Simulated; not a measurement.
# In_Si in SiO₂: formation energy and charge states

In on a Si site (In_Si) in SiO₂ (P3₂21), in a supercell of 72 atoms. The total energies were computed with PBEsol. Formation energies are given with chemical potentials of the pure elements. For Si that is the Si-rich limit. Other conditions shift all charge states alike, by an amount that depends on the compounds of In too. The solid line is the lowest formation energy, dotted lines continue each charge state, and the slope is the charge.

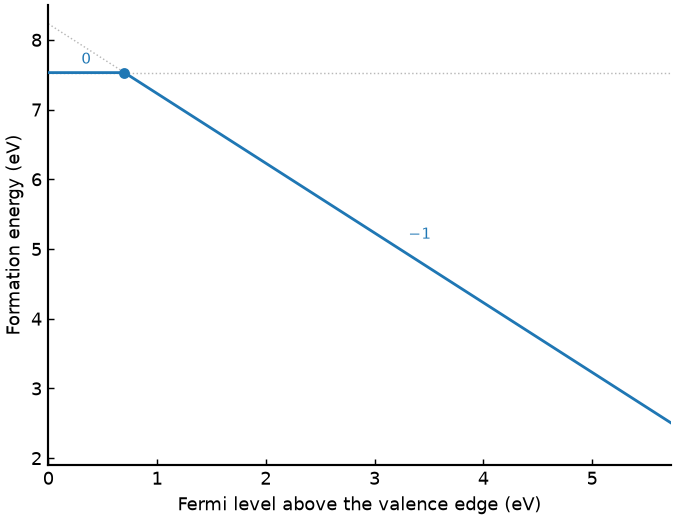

As the Fermi level rises through the gap, the lowest state goes 0 → −1. The transition level is ε(0/−1) = 0.70 eV, counted from the valence edge.

Charge states from 0 to −1 were run. The corrections for finite cell size reach 0.20 eV. PBEsol gives a gap of 5.72 eV, probably less than the measured one, and it can misplace deep levels by an eV or more. The chemical potential of In is that of the pure element; where a compound with the host's elements holds it more firmly, the true limit is lower, which raises all these energies alike and leaves the levels alone.

Measured cost of this study's runs, whether or not they are used above, all on 4 threads of Arm Neoverse V1, shared host:

| run | level | formula | atoms | charge | k-mesh | cutoff | runs | wall time |
| --- | --- | --- | --- | --- | --- | --- | --- | --- |
| relaxation of atoms | PBEsol | InSi23O48 | 72 | -1 | 1×1×1 | 420 eV | 1 | 91 s |
| relaxation of atoms | PBEsol, spin-polarised | InSi23O48 | 72 | 0 | 1×1×1 | 420 eV | 1 | 5.8 min |
| relaxation of atoms | PBEsol | SiO2 | 18 | 0 | 2×2×1 | 420 eV | 1 | 4.4 s |
| SCF and bands | PBEsol | SiO2 | 9 | 0 | 7×7×5 | 420 eV | 2 | 15 s each |
| SCF, from a saved state | PBEsol | InSi23O48 | 72 | -1 | 2×2×2 | 420 eV | 1 | 85 s |
| SCF, from a saved state | PBEsol, spin-polarised | InSi23O48 | 72 | 0 | 2×2×2 | 420 eV | 1 | 5 min |
| SCF and fields at the nuclei, from a saved state | PBEsol, spin-polarised | InSi23O48 | 72 | 0 | 2×2×2 | 420 eV | 1 | 6.1 min |
| SCF | PBEsol | SiO2 | 18 | 0 | 4×4×2 | 420 eV | 1 | 8.8 s |
| place-levels (post-processing) | PBEsol | InSi23O48 | 72 | 0 | – | – | 1 | 0.25 s |

Each time is that of one step. Some steps read the files of earlier runs, which need not all be listed here.
